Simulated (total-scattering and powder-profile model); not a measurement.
# What X-rays and neutrons weigh differently in RbCuCl₃

RbCuCl₃, hexagonal, space group P6₃/mmc (No. 194); a = 7.061 Å and c = 5.975 Å (computed by DFT). Both functions were computed from this structure, cut at Q = 20 Å⁻¹.

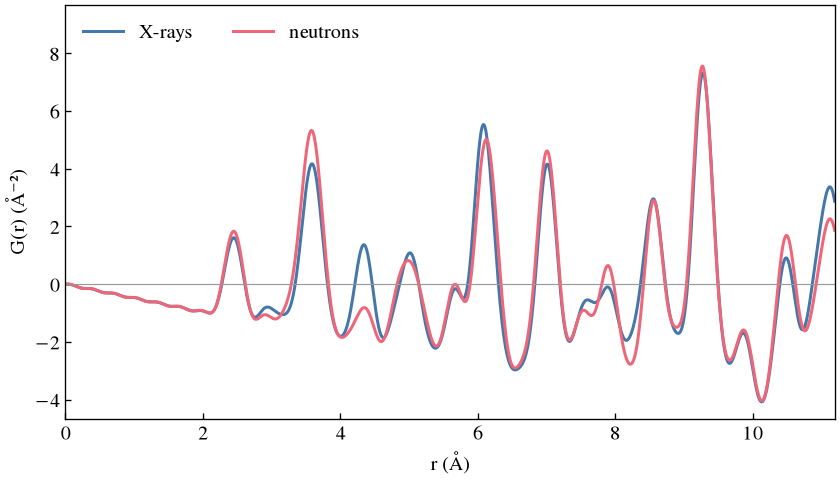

Every pair of atoms contributes at the same distance to both curves, but not with the same weight, since it counts by the product of what both atoms scatter. Rb–Rb pairs, nearest at 5.05 Å, have a weight of 2.50 with X-rays and 0.66 with neutrons (1 would be a pair of average scatterers). X-rays weigh atoms by their electrons (Rb 37, Cu 29 and Cl 17), neutrons by nuclear scattering lengths (Rb 7.1 fm, Cu 7.7 fm and Cl 9.6 fm). The run says nothing on whether this crystal structure is the stable one.
